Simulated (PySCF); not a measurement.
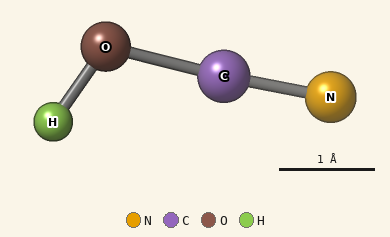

Fig. 1: The structure as given in the input (ball-and-stick view, seen on its broad side). Bond lengths as drawn: C–N 1.15 Å, C–O 1.29 Å and H–O 0.97 Å.

CHNO: energy and gradient calculation

- system: CHNO
- method: r2SCAN/def2-SVPD, RKS (PySCF 2.14.0)

The geometry comes from this level: PBE0-D4/def2-TZVP.

### Input file (calc.py)
```python
import pyscf.grad
from pyscf import gto, dft

system = gto.M(
    atom='''
N     -2.537940    -0.308517     1.671330
C     -0.816173     0.137137     0.413604
O      1.054977     0.753717    -1.022587
H      2.299116    -0.582338    -1.062347
''',
    verbose=4,
    max_memory=1860,
    basis='def2-svpd',
    unit='bohr',
    charge=0,
)

ks = dft.RKS(system, xc='r2scan')
ks.conv_tol = 1e-10
ks.grids.level = 5
ks.kernel()
if not ks.converged:
    ks = ks.newton().run(ks.mo_coeff, ks.mo_occ)

e_final = ks.e_tot
print('E(%s) = %.9f' % ('R2SCAN', e_final))
grad = ks.Gradients().kernel()
dip = ks.dip_moment()
pop, q = ks.mulliken_pop()
```

Machine: 1 thread of Arm Neoverse V2, 24 GiB of memory available, shared host.

Command:
```bash
OMP_NUM_THREADS=1 python calc.py
```

### Output
```
PySCF version 2.14.0

[INPUT] num. atoms = 4
[INPUT] num. electrons = 22
[INPUT] charge = 0
[INPUT] spin (= nelec alpha-beta = 2S) = 0
[INPUT] symmetry False subgroup None
[INPUT] Mole.unit = bohr
[INPUT] Symbol           X                Y                Z      unit          X                Y                Z       unit  Magmom
[INPUT]  1 N     -1.343020010682  -0.163260165581   0.884429747927 AA   -2.537940000000  -0.308517000000   1.671330000000 Bohr   0.0
[INPUT]  2 C     -0.431900151768   0.072569775174   0.218869811145 AA   -0.816173000000   0.137137000000   0.413604000000 Bohr   0.0
[INPUT]  3 O      0.558269786445   0.398849859883  -0.541129736583 AA    1.054977000000   0.753717000000  -1.022587000000 Bohr   0.0
[INPUT]  4 H      1.216639792462  -0.308159998653  -0.562169822489 AA    2.299116000000  -0.582338000000  -1.062347000000 Bohr   0.0

nuclear repulsion = 58.4476816338376
number of shells = 29
number of NR pGTOs = 103
number of NR cGTOs = 71
basis = def2-svpd
ecp = {}

******** <class 'pyscf.dft.rks.RKS'> ********
method = RKS
initial guess = minao
damping factor = 0
level_shift factor = 0
DIIS = <class 'pyscf.scf.diis.CDIIS'>
diis_start_cycle = 1
diis_space = 8
diis_damp = 0
SCF conv_tol = 1e-10
SCF conv_tol_grad = None
SCF max_cycles = 50
direct_scf = True
direct_scf_tol = 1e-13
XC library pyscf.dft.libxc version 7.0.0
    S. Lehtola, C. Steigemann, M. J.T. Oliveira, and M. A.L. Marques.,  SoftwareX 7, 1–5 (2018)
XC functionals = r2scan
    J. W. Furness, A. D. Kaplan, J. Ning, J. P. Perdew, and J. Sun.,  J. Phys. Chem. Lett. 11, 8208-8215 (2020)
    J. W. Furness, A. D. Kaplan, J. Ning, J. P. Perdew, and J. Sun.,  J. Phys. Chem. Lett. 11, 9248-9248 (2020)
    J. W. Furness, A. D. Kaplan, J. Ning, J. P. Perdew, and J. Sun.,  J. Phys. Chem. Lett. 11, 8208-8215 (2020)
    J. W. Furness, A. D. Kaplan, J. Ning, J. P. Perdew, and J. Sun.,  J. Phys. Chem. Lett. 11, 9248-9248 (2020)
radial grids:
    Treutler-Ahlrichs [JCP 102, 346 (1995); DOI:10.1063/1.469408] (M4) radial grids

becke partition: Becke, JCP 88, 2547 (1988); DOI:10.1063/1.454033
pruning grids: <function nwchem_prune>
grids dens level: 5
symmetrized grids: False
atomic radii adjust function: <function treutler_atomic_radii_adjust>
small_rho_cutoff = 0
Set gradient conv threshold to 1e-05
Initial guess from minao.
tot grids = 151616
init E= -168.833044095311
  HOMO = -0.354633758507231  LUMO = -0.0284983446968807  gap/eV = 8.87460
cycle= 1 E= -168.347547145497  delta_E= 0.485  |g|= 0.622  |ddm|= 2.62
  HOMO = -0.21548131122093  LUMO = -0.0343706780720563  gap/eV = 4.92827
cycle= 2 E= -168.0162586261  delta_E= 0.331  |g|= 1.33  |ddm|= 1.87
  HOMO = -0.279121263364343  LUMO = -0.0194452470620332  gap/eV = 7.06614
cycle= 3 E= -168.405489727735  delta_E= -0.389  |g|= 0.339  |ddm|= 1.48
  HOMO = -0.288791022531148  LUMO = -0.0302415434587724  gap/eV = 7.03549
cycle= 4 E= -168.42935041843  delta_E= -0.0239  |g|= 0.0571  |ddm|= 0.264
  HOMO = -0.294831418297649  LUMO = -0.0293351077908417  gap/eV = 7.22452
cycle= 5 E= -168.429959048629  delta_E= -0.000609  |g|= 0.0159  |ddm|= 0.0639
  HOMO = -0.291968219128702  LUMO = -0.0287907026282541  gap/eV = 7.16142
cycle= 6 E= -168.430021979636  delta_E= -6.29e-05  |g|= 0.00166  |ddm|= 0.0175
  HOMO = -0.292126050222429  LUMO = -0.0288114035221501  gap/eV = 7.16516
cycle= 7 E= -168.430022544331  delta_E= -5.65e-07  |g|= 0.000208  |ddm|= 0.00159
  HOMO = -0.292128052196477  LUMO = -0.0288068986514025  gap/eV = 7.16533
cycle= 8 E= -168.430022552706  delta_E= -8.37e-09  |g|= 5.91e-05  |ddm|= 0.000248
  HOMO = -0.292130328920068  LUMO = -0.0288044317603102  gap/eV = 7.16546
cycle= 9 E= -168.430022553564  delta_E= -8.59e-10  |g|= 1.11e-05  |ddm|= 6.82e-05
  HOMO = -0.292131653427115  LUMO = -0.0288047572432308  gap/eV = 7.16549
cycle= 10 E= -168.430022553596  delta_E= -3.16e-11  |g|= 1.59e-06  |ddm|= 1.32e-05
  HOMO = -0.292131622987784  LUMO = -0.0288045789236477  gap/eV = 7.16549
```

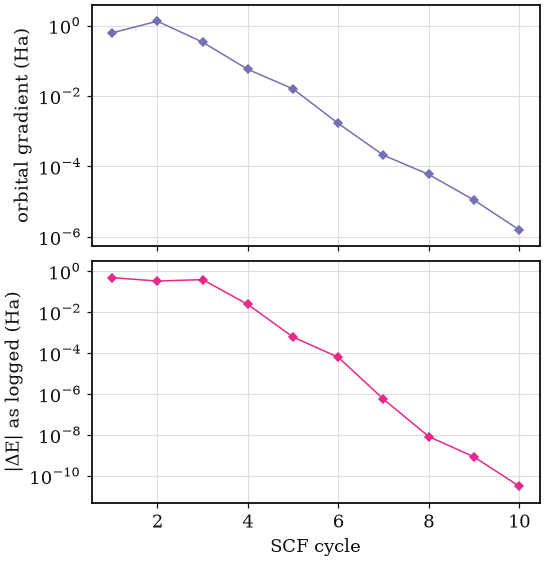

Fig. 2: Convergence of the self-consistent field: orbital gradient and size of the energy change against the SCF cycle. The residual comes down, with one marked jump up, by a factor of about 2, at step 2.

```
Extra cycle  E= -168.430022553595  delta_E= 6.54e-13  |g|= 2.22e-06  |ddm|= 5.12e-06
converged SCF energy = -168.430022553595
E(R2SCAN) = -168.430022554

******** <class 'pyscf.grad.rks.Gradients'> for <class 'pyscf.dft.rks.RKS'> ********
unit = Eh/Bohr
grid_response = False
--------------- RKS gradients ---------------
         x                y                z
0 N     0.0233086442     0.0056066413    -0.0168041551
1 C    -0.0196889169    -0.0050434284     0.0143483541
2 O    -0.0003711365    -0.0024512499     0.0015066766
3 H    -0.0031895615     0.0018973864     0.0009029878
----------------------------------------------
Dipole moment(X, Y, Z, Debye):  3.55415, -0.62137, -1.78841
 ** Mulliken pop  **
pop of  0 N 1s            1.98762
pop of  0 N 2s            1.10771
pop of  0 N 3s            0.54365
pop of  0 N 4s            0.20060
pop of  0 N 2px           0.80239
pop of  0 N 2py           0.66860
pop of  0 N 2pz           0.75866
pop of  0 N 3px           0.26312
pop of  0 N 3py           0.39322
pop of  0 N 3pz           0.33987
pop of  0 N 3dxy          0.00675
pop of  0 N 3dyz          0.00381
pop of  0 N 3dz^2         0.00679
pop of  0 N 3dxz          0.00860
pop of  0 N 3dx2-y2       0.00635
pop of  0 N 4dxy          0.00616
pop of  0 N 4dyz          0.00405
pop of  0 N 4dz^2         0.00822
pop of  0 N 4dxz          0.00025
pop of  0 N 4dx2-y2       0.00421
pop of  1 C 1s            1.98461
pop of  1 C 2s            0.94460
pop of  1 C 3s            0.06728
pop of  1 C 4s           -0.14722
pop of  1 C 2px           0.72553
pop of  1 C 2py           0.65455
pop of  1 C 2pz           0.68178
pop of  1 C 3px           0.15611
pop of  1 C 3py           0.22671
pop of  1 C 3pz           0.17700
pop of  1 C 3dxy          0.01954
pop of  1 C 3dyz          0.01020
pop of  1 C 3dz^2         0.02446
pop of  1 C 3dxz          0.01924
pop of  1 C 3dx2-y2       0.01568
pop of  1 C 4dxy          0.03255
pop of  1 C 4dyz          0.01370
pop of  1 C 4dz^2         0.03727
pop of  1 C 4dxz          0.00389
pop of  1 C 4dx2-y2       0.00527
pop of  2 O 1s            1.98761
pop of  2 O 2s            1.10072
pop of  2 O 3s            0.61637
pop of  2 O 4s            0.12436
pop of  2 O 2px           0.87828
pop of  2 O 2py           0.98419
pop of  2 O 2pz           1.02579
pop of  2 O 3px           0.42930
pop of  2 O 3py           0.54631
pop of  2 O 3pz           0.60860
pop of  2 O 4px           0.02613
pop of  2 O 4py           0.04510
pop of  2 O 4pz           0.04517
pop of  2 O 3dxy          0.00510
pop of  2 O 3dyz          0.00257
pop of  2 O 3dz^2         0.00341
pop of  2 O 3dxz          0.00318
pop of  2 O 3dx2-y2       0.00231
pop of  2 O 4dxy         -0.00001
pop of  2 O 4dyz          0.00812
pop of  2 O 4dz^2         0.00968
pop of  2 O 4dxz          0.00393
pop of  2 O 4dx2-y2       0.00765
pop of  3 H 1s            0.67877
pop of  3 H 2s            0.00346
pop of  3 H 2px           0.02558
pop of  3 H 2py           0.02594
pop of  3 H 2pz           0.01551
pop of  3 H 3px           0.01093
pop of  3 H 3py           0.00028
pop of  3 H 3pz           0.00228
 ** Mulliken atomic charges  **
charge of    0N =     -0.12062
charge of    1C =      0.34724
charge of    2O =     -0.46387
charge of    3H =      0.23726
```

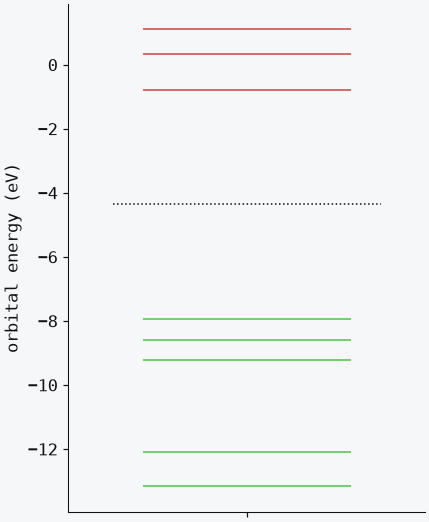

Fig. 3: Orbital energies near the frontier; the dotted line parts filled from empty levels, and levels within 0.02 eV of each other stand side by side. Highest filled −7.95 eV, lowest empty −0.78 eV, 7.17 eV apart.

### Key numbers

| quantity | value |
| --- | --- |
| outcome | converged |
| total energy | −168.430023 hartree |
| basis functions | 71 |
| largest force | 1.505 eV/Å |
| HOMO | −7.95 eV |
| LUMO | −0.78 eV |
| dipole moment | 4.03 D |
| wall time | 16 s |
| peak memory | 0.71 GiB |
